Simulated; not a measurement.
TiAl3: single-point calculation

System: TiAl3 (I4/mmm, 4 atoms in the cell).
Method: DFT PBE+D3(BJ), scalar-relativistic, plane waves, PAW, PAW set soft_1, no spin polarisation.

The structure derives from a Materials Project entry. Figures and captions count atoms from 1; the log counts them from 0 in places.

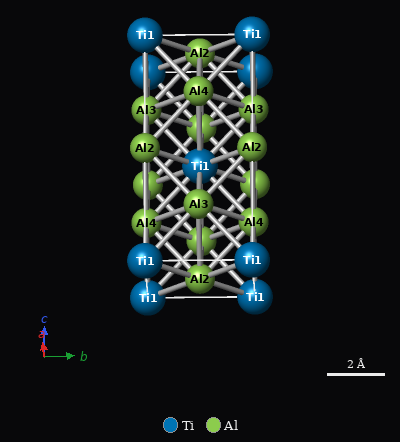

The structure as given in the input (ball-and-stick view of the cell 2 times as large as that of the calculation, set on its symmetry axes, seen at an oblique angle; atoms are numbered from 1 in the order of the input). An atom can appear more than once, as a periodic image.

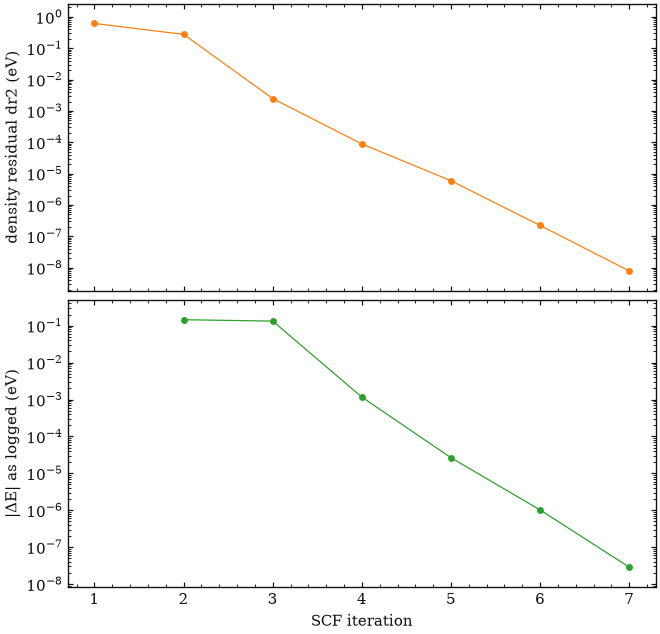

Convergence of the self-consistent field: density residual dr2 and size of the energy change against the SCF iteration. The residual falls at every step.

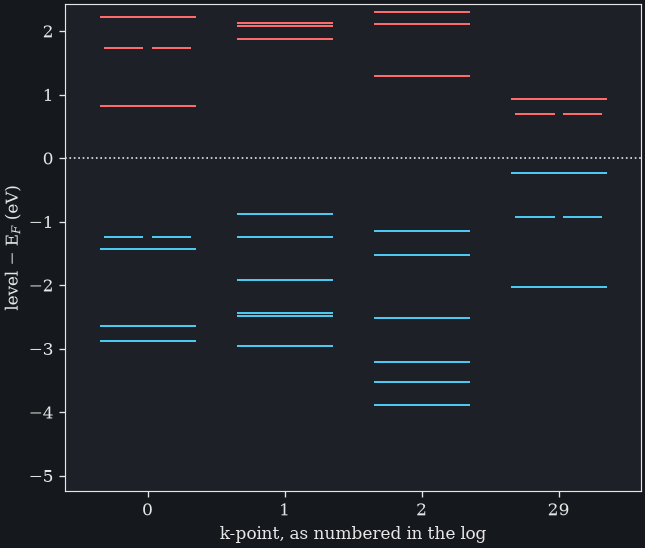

Kohn–Sham levels near the Fermi level (dotted) at the few k-points that the log prints; levels within 0.02 eV of each other stand side by side. The system is metallic on the full mesh.

The input that produced these results follows, with the program's output.

**Input**
```yaml
crystal:
  lattice:
    - [-1.9111067713, 1.9111067713, 4.2806687947]
    - [1.9111067713, -1.9111067713, 4.2806687947]
    - [1.9111067713, 1.9111067713, -4.2806687947]
  atoms:
    - { symbol: Ti, position: [0.0, 0.0, 0.0] }
    - { symbol: Al, position: [0.5, 0.5, 0.0] }
    - { symbol: Al, position: [0.75, 0.25, 0.5] }
    - { symbol: Al, position: [0.25, 0.75, 0.5] }
basis:
  ecutwfc: 420
kpoints:
  mp_grid: { grid: [6, 6, 6] }
hamiltonian:
  xc: pbe
  pseudopotentials: { kind: paw, paw: { folder: soft_1 } }
  dispersion: d3bj
scf:
  occupations: { method: gaussian, width: 0.1 }
output:
  forces: true
  stress: true
  eigenvalues: true
```

Launched with:
```bash
dft run input.yaml --threads 1 --pin off --max-ram 3072MiB --backend cpu --events-out ev --progress --plain --runs-dir out
```

**Log**
```
Engine: dft, x86_64-unknown-linux-gnu
Pseudopotentials: kind: paw
Pseudopotential: Ti, paw, valence charge 12, recommended cutoff 420 eV (normal), [file]
Pseudopotential: Al, paw, valence charge 3, recommended cutoff 420 eV (normal), [file]
Functional definition: PBE
  parameter kappa = 0.804
  parameter beta = 0.06672455060314922
  exchange = pbe_x(kappa = kappa, mu = beta*pi^2/3)
  correlation = pbe_c(beta = beta)
Crystal: 4 atoms, lattice volume = 62.538 Å³
Basis set: ecut = 420 eV, 1203 PW (Γ), exchange–correlation on 72×72×72 points (8 copies of the dense FFT grid, shifted against one another)
Bands: 15, of which v1, the nominal top of the filled ones, is band 11 counted from 1 (10 counted from 0)
Symmetry: 16 space group operations
Space group: I4/mmm (ITA 139), of the structure as read, at distance tolerance 4.0e-5 Å
k-points: 30 of 216
Non-local potential: Ti, projectors of the file, l = 0: 3, l = 1: 2, l = 2: 3, l = 3: 1
Non-local potential: Al, projectors of the file, l = 0: 2, l = 1: 2, l = 2: 1
PAW form: soft (Blöchl's): semilocal exchange-correlation on the pseudo side does not see the compensation charge
PAW one-centre angular grid: Ti, 590 points (default); XC on 64 Gauss nodes
PAW one-centre angular grid: Al, 110 points (default); XC on 64 Gauss nodes
Initial density: superposition of atomic densities (chi_scale 0.1, normalization cell, long waves kept (reshape's long-wave potential 0.00 eV rms))
Initial wavefunctions: pseudopotential atomic-orbital guess
Functional: x = pbe(κ = 0.804, μ = 0.2195149727645171), c = pbe(β = 0.06672455060314922)
SCF iter   1: F=—  HF=-4115.746160 eV  |F-HF|=—  |Δ(HF+E_count)|=         —  Δρ=2.93e-2  dr2=6.19e-1  ethr=3.10e-3  ⟨swp⟩=5.1  Hψ=2307  notcnv=0
preconditioner: auto → Kerker (q_TF=auto, 2.275 Å⁻¹)  [metal: Δε(μ)=0.036 eV  Ē_g=5.571 eV  σ=0.100 eV  W_gap=0.20  n_scr=10 (ndim 8)  ℏωp=16.9 eV  f_vac=0.000  D(μ)=1.32/eV (n_scr^D=10)]
SCF iter   2: F=—  HF=-4115.601042 eV  |F-HF|=—  |Δ(HF+E_count)|=   1.45e-1  Δρ=1.86e-2  dr2=2.77e-1  ethr=2.95e-3  ⟨swp⟩=2.0  Hψ=803  notcnv=0  defer=5
SCF iter   3: F=—  HF=-4115.467964 eV  |F-HF|=—  |Δ(HF+E_count)|=   1.33e-1  Δρ=1.95e-3  dr2=2.49e-3  ethr=1.32e-3  ⟨swp⟩=2.6  Hψ=742  notcnv=0  defer=5
SCF iter   4: F=—  HF=-4115.466809 eV  |F-HF|=—  |Δ(HF+E_count)|=   1.16e-3  Δρ=4.42e-4  dr2=8.86e-5  ethr=1.18e-5  ⟨swp⟩=2.7  Hψ=735  notcnv=0  defer=6
SCF iter   5: F=—  HF=-4115.466782 eV  |F-HF|=—  |Δ(HF+E_count)|=   2.65e-5  Δρ=7.82e-5  dr2=5.95e-6  ethr=4.22e-7  ⟨swp⟩=2.0  Hψ=629  notcnv=0  defer=7
SCF iter   6: F=—  HF=-4115.466781 eV  |F-HF|=—  |Δ(HF+E_count)|=   1.02e-6  Δρ=1.80e-5  dr2=2.23e-7  ethr=2.83e-8  ⟨swp⟩=2.1  Hψ=540  notcnv=0  defer=7
SCF iter   7: F=-4115.466781 eV  HF=-4115.466781 eV  |F-HF|=5.34e-9  |Δ(HF+E_count)|=   2.87e-8  Δρ=3.43e-6  dr2=7.91e-9  ethr=4.76e-10  ⟨swp⟩=5.0  Hψ=1802  notcnv=0
SCF 1 converged in 7 iterations: F = -4115.466781 eV  dr2 = 7.91e-9
  greatest PAW one-centre occupation: 0.999 electrons in one spin orbital (limit 2), on the Ti atom at site 0 (counted from 0), in its partial waves of l = 0
SCF converged after 7 iterations
Free energy (F): -4115.466781 eV
Harris-Foulkes:  -4115.466781 eV  (|F-HF|=5.34e-9)
Internal energy: -4115.460272 eV  (E = F + TS)
E sigma→0 (E₀):  -4115.463527 eV
Entropy (-TS):   -0.006509 eV (-1.627 meV/atom)
Fermi energy:    9.686171 eV
--- Per-component energies (eV) ---
  E_band       = -150.709420
  E_kinetic    = 351.267273
  E_local      = -1245.459281  (includes V_loc(G=0)·N_el)
  E_nonlocal   = 92.248158
  E_hartree    = 535.488747
  E_xc         = -230.794050
  E_vxc        = -235.045790  (∫ρ·V_xc dr)
  E_paw        = -2451.119893  (= ΣΔE_a)
  E_vpaw       = -184.694198  (= ΣTr[D̂ρ^β])
  E_aug_tail   = -0.000084  (compensation charges beyond the density's cutoff)
  E_ewald      = -1165.390755
  E_disp       = -1.700389  (pairwise vdW)
  E_smearing   = -0.006509  (= −TS)
  E_closure    = 0.000000  (closes the sum)
  Σ components = -4115.466781   (vs F -4115.466781, Δ=0.00e0)
--- Forces (eV/Å), atoms counted from 1 ---
  atom   1  Ti     0.00000000     0.00000000     0.00000000
  atom   2  Al    -0.00000000     0.00000000     0.00000000
  atom   3  Al     0.00000000     0.00000000     0.00000000
  atom   4  Al     0.00000000    -0.00000000     0.00000000
  max |Σ_I F_I| component: 3.77e-31 eV/Å
--- Stress (GPa, compression-positive) ---
       -2.519685       0.000000      -0.000000
        0.000000      -2.519685      -0.000000
        0.000000      -0.000000      -2.338999
  P = ⅓ Tr σ = -2.4595 GPa (-24.595 kbar)
--- Band table (eV; the first three rows and the last of 30) ---
  k-point 0: bands = ["-46.7539", "-23.0831", "-23.0831", "-22.9914", "-0.4434", "6.8075", "7.0464", "8.2528", "8.4480", "8.4480", "10.4981", "11.4142", "11.4142", "11.9140", "12.1549"]
  k-point 1: bands = ["-46.7533", "-23.0899", "-23.0890", "-22.9904", "0.1319", "6.7318", "7.1973", "7.2490", "7.7651", "8.4361", "8.8095", "11.5674", "11.7675", "11.8138", "12.8339"]
  k-point 2: bands = ["-46.7521", "-23.1022", "-23.1009", "-22.9885", "1.7709", "5.7984", "6.1677", "6.4691", "7.1659", "8.1603", "8.5364", "10.9783", "11.8011", "11.9852", "12.5014"]
  k-point 29: bands = ["-46.7539", "-23.0833", "-23.0833", "-22.9945", "1.1843", "2.0689", "7.6596", "8.7554", "8.7554", "9.4446", "10.3821", "10.3821", "10.6179", "12.7501", "14.4508"]
```

**Results in brief**

```csv
quantity,value
outcome,converged
space group (tolerance 0.01 Å),I4/mmm (139)
electrons treated,21
free energy,−4115.4668 eV
Fermi energy,9.686 eV
gap on the k-point mesh,none (metallic)
pressure,−2.46 GPa
largest force (length of the vector),under 0.001 eV/Å
hardware,"1 thread of Intel Xeon @ 2.50GHz (Skylake/Cascade Lake), 189 GiB of memory available, shared host"
wall time,5.2 s
peak memory,0.37 GiB
```
